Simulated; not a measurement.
# CoO: which moments are parallel?

CoO (space group P6₃mc, No. 186). Collinear spins, PBEsol+U. Red arrows stand for moments up, blue ones for moments down; the arrows' direction in space is only a way to draw them. Other atoms are drawn small. Thin lines mark a cell that repeats in the calculation.

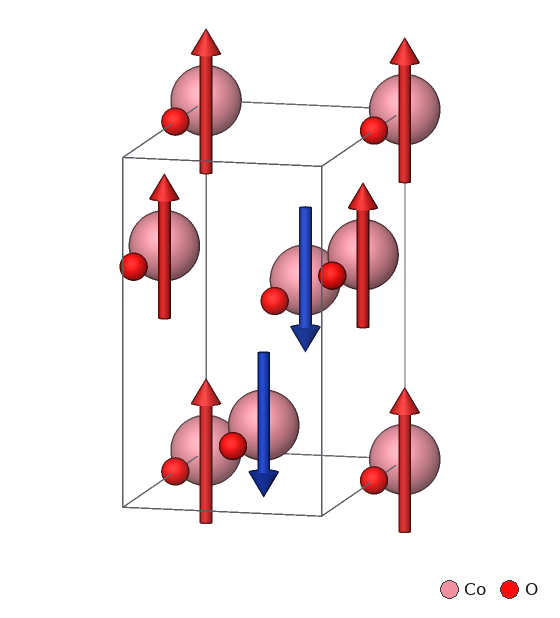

The Co atoms carry 2.34 μB each, as the program attributes them to the atoms. Counted once each, as many moments point up as down, so the order is antiferromagnetic; the picture shows some atoms more than once. Seen from any one Co atom, of the 12 Co at 3.20 Å, 4 are parallel and 8 antiparallel; all six Co at 4.52 Å are parallel; both Co at 5.23 Å are parallel. One run doesn't tell whether another order has a lower energy.

The run (SCF, PBEsol+U, spin-polarised, CoO, 8 atoms, k-mesh 8×4×6, cutoff 420 eV) took 32 s on 4 threads of Arm Neoverse V1, shared host.
